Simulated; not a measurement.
## Single-point calculation, with input and output: CH₇Al₂B

System: CH₇Al₂B.
Method: RKS SPW92/def2-mTZVPP.

Some settings of this run were made unusual or wrong on purpose. The geometry comes from this level: PBE0-D4/def2-TZVP.

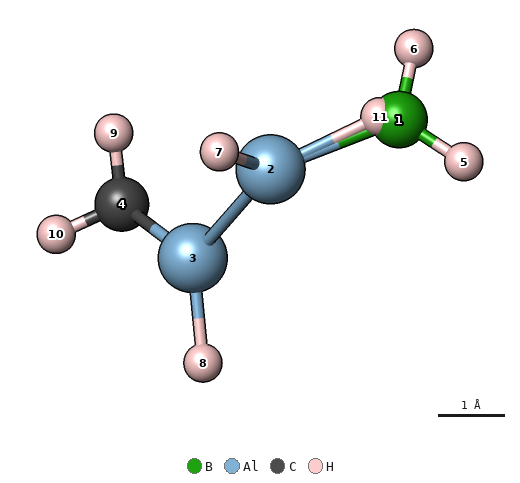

Figure 1. The structure (ball-and-stick view, seen at a tilt; atoms are numbered from 1 in the order of the input). Sticks mark near contacts. Bond lengths as drawn: Al–Al 2.60 Å, Al–B 2.10 Å, Al–C 1.96 Å, Al–H 1.60 to 1.85 Å, B–H 0.30 to 1.20 Å and C–H 1.09 to 1.10 Å.

### Outcome

| quantity | value |
| --- | --- |
| outcome | converged |
| total energy | −14859.0131 eV |
| SCF solution under orbital rotations | stable |
| hardware | 2 threads of Arm Neoverse V1, 23 GiB of memory available, shared host |
| wall time | 1.3 s (CPU time 2.4 s) |
| peak memory | 0.45 GiB |

### What went wrong

This input holds a deliberate fault: two atoms are placed far too close. The program still converged; that alone doesn't make its numbers results for the intended system.

### Input file
```yaml
crystal:
  periodic: [false, false, false]
  atoms:
    - {symbol: B, position_ang: [-1.824203, 2.357258, -0.145000]}
    - {symbol: Al, position_ang: [0.080813, 1.582881, -0.589215]}
    - {symbol: Al, position_ang: [0.524955, -0.979309, -0.680762]}
    - {symbol: C, position_ang: [1.048534, -2.059520, 0.870242]}
    - {symbol: H, position_ang: [-2.658876, 2.555598, -0.986010]}
    - {symbol: H, position_ang: [-2.191782, 2.568496, 0.979378]}
    - {symbol: H, position_ang: [1.286898, 2.597756, -0.875406]}
    - {symbol: H, position_ang: [0.347705, -1.766442, -2.063484]}
    - {symbol: H, position_ang: [1.204756, -1.487620, 1.786870]}
    - {symbol: H, position_ang: [1.968772, -2.612971, 0.652764]}
    - {symbol: H, position_ang: [-1.524203, 2.357258, -0.095000]}
basis:
  gaussian: {orbitals: def2-mTZVPP}
hamiltonian: {xc: {name: SPW92}}
```

Launch command:
```bash
dft run in.yaml --threads 2 --pin off --events-out ev --progress --plain --max-ram 4352MiB
```

### The program's output
```
Functional definition: SPW92
  name "SPW92"
  cite "Dirac, Proc. Camb. Phil. Soc. 26, 376 (1930) doi:10.1017/S0305004100016108"
  cite "Slater, Phys. Rev. 81, 385 (1951) doi:10.1103/PhysRev.81.385"
  cite "Perdew & Wang, Phys. Rev. B 45, 13244 (1992) doi:10.1103/PhysRevB.45.13244"
  exchange = slater_x
  correlation = pw_c
1226 factors; their error is unknown
mean field evaluation 1: about -14804.5874 eV, gradient 1.3e2 eV
mean field evaluation 2: about -14467.8263 eV, gradient 2.3e2 eV
mean field evaluation 4: about -14841.4908 eV, gradient 6.0e1 eV
mean field evaluation 8: about -14855.2271 eV, gradient 2.7e1 eV
mean field evaluation 16: about -14859.0416 eV, gradient 1.5e-1 eV
mean field evaluation 32: about -14857.9060 eV, gradient 8.0e-1 eV
mean field -14859.01300705 eV, -546.0586562084 hartree, gradient 4.7e-6 eV, S^2 0.000000; 1 other end points of the search recorded, 0 dependent functions left out
reference -14859.01306279 eV, -546.0586582568 hartree; 22, 22 occupied and 95, 95 virtual orbitals, 1226 factors
Total energy: -14859.01306279 eV, -546.0586582568 hartree
```
